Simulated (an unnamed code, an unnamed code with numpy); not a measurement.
## AlN: strain of the first free axis against imposed strain, fitted and tested on a withheld row

System: AlN, 1 Al and 1 N in the cell. From the study “AlN under uniaxial strain along [110]”.

Method: DFT r2SCAN, scalar-relativistic, plane waves, PAW; PAW set soft_1 (unnamed code). Settings shared by all rows: cutoff 600 eV, 8×8×8 k-mesh. Under compression the gap changes by -5 meV for each per cent of compression (line through 5 points, worst residual 1 meV). Under tension the gap changes by -267 meV for each per cent of tension (line through 5 points, worst residual 8 meV). The strain splits the valence top: the next level lies 9 meV below it at -1 % and 118 meV below it at +1 %. Without spin–orbit coupling, spacings that are not well above its splitting, and the hole masses, are not those of the real crystal. Semilocal functionals usually give gaps that are too small, and light masses that are too light along with them.

Strain along [110] imposed, the two axes across it free; first free axis [1-10], second [001].

Computed values, one withheld:

| imposed strain | strain of the first free axis |
| --- | --- |
| -0.02 | -0.00259 |
| -0.015 | -0.00200 |
| -0.01 | -0.00137 |
| -0.005 | ? |
| 0 | 0.00000 |
| 0.005 | 0.00070 |
| 0.01 | 0.00147 |
| 0.015 | 0.00224 |
| 0.02 | 0.00308 |

**Question.** Fit the rows given and predict the strain of the first free axis at imposed strain = -0.005.

**Law.** Within linear elasticity a free axis answers in proportion to the imposed strain x; a constant takes up the residual stress of the start and a quadratic term the anharmonic part. In symbols, η = c0 + c1 x + c2 x².

**Fit.** Least squares on 8 rows gives c0 = -1.4735e-5, c1 = 0.141623 and c2 = 0.637129.

| imposed strain | computed | fit | computed − fit |
| --- | --- | --- | --- |
| -0.02 | -0.00259 | -0.002592 | 0.000002 |
| -0.015 | -0.00200 | -0.001996 | -0.000004 |
| -0.01 | -0.00137 | -0.001367 | -0.000003 |
| 0 | 0.00000 | -0.000015 | 0.000015 |
| 0.005 | 0.00070 | 0.000709 | -0.000009 |
| 0.01 | 0.00147 | 0.001465 | 0.000005 |
| 0.015 | 0.00224 | 0.002253 | -0.000013 |
| 0.02 | 0.00308 | 0.003073 | 0.000007 |

The ratio is c1 = 0.142, so this axis, [1-10], follows the sign of the imposed strain: a negative Poisson ratio.

**Prediction.** At imposed strain = -0.005 the law predicts -0.000707. The computed value is -0.00070, within one unit of its last digit of the prediction. The row lies between fitted rows, so this is an interpolation. The miss is of the size of the rounding of the printed values.

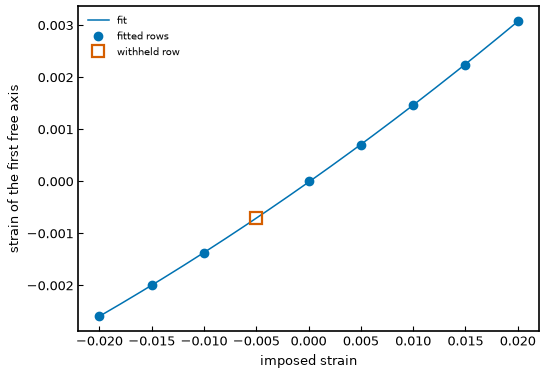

The rows, the fitted law and the withheld row.

Measured cost of this study's runs, whether or not they are used above (unnamed code, r2SCAN, AlN, 2 atoms, k-mesh 8×8×8, cutoff 600 eV), all on 4 threads of Arm Neoverse V2, shared host:

| run | dense mesh | runs | wall time |
| --- | --- | --- | --- |
| SCF | – | 20 | 0.42 to 0.75 s each |
| cell relaxation | – | 2 | 0.73 to 1.6 s each |
| SCF, dense-mesh levels and bands, from a saved state | 16×16×16 | 1 | 0.78 s |
| SCF and states at listed k-points, from a saved state | – | 9 | 0.61 to 1 s each |
| SCF, dense-mesh levels and bands, from a saved state | 8×8×8 | 8 | 0.95 to 0.98 s each |

Each time is that of one step. Some steps read the files of earlier runs, which need not all be listed here.

[Hosts, paths, dates, database ids (printed as entryN), source tags and the programs' standing remarks are cut or masked in the printed files.]
